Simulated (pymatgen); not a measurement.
# What a change of the lattice constants does to the lines of Ca₂P₂H₄O₉

Ca₂P₂H₄O₉ in the triclinic space group P1̄, a = 6.691 Å, b = 7.365 Å, c = 8.287 Å, α = 85.0°, β = 77.0° and γ = 72.7°. Kinematic patterns for Co Kα₁ radiation (1.7890 Å), computed for this cell and for copies with all axes scaled by −1.0 % and +1.0 %.

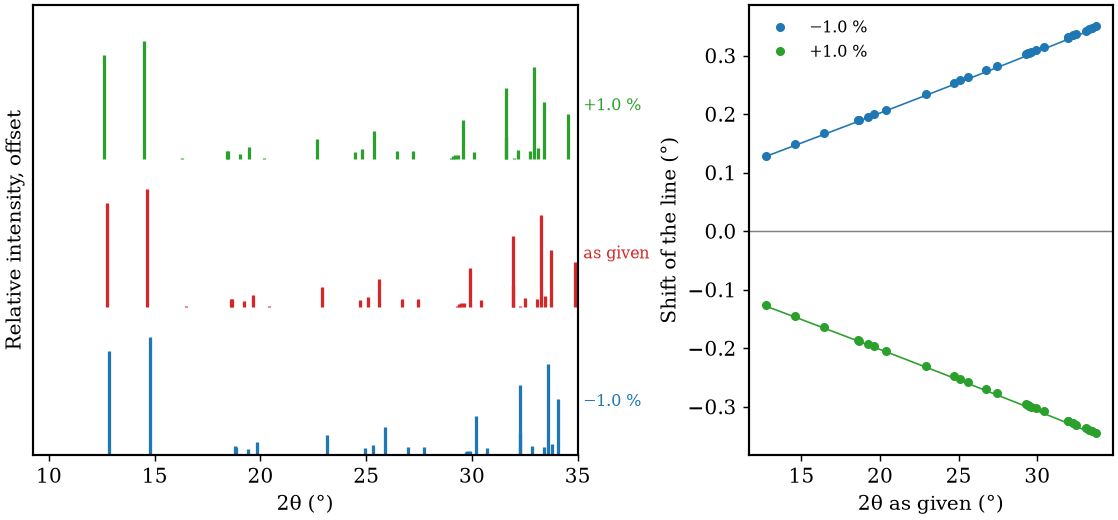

When every axis shrinks by 1.0 %, (001) at 12.72° moves by 0.13° and (11̄2) at 33.74° by 0.35°. Differentiating Bragg's law gives Δ(2θ) = −2 tan θ · Δd/d (the curves on the right), so the same strain shifts lines at high angles most. That's why lattice constants are best taken from them.

What the underlying runs cost (pymatgen, X-ray powder pattern, Ca2P2H4O9): 3 runs, 2.6 to 3.2 s each, on 1 thread of Arm Neoverse N1, shared host.
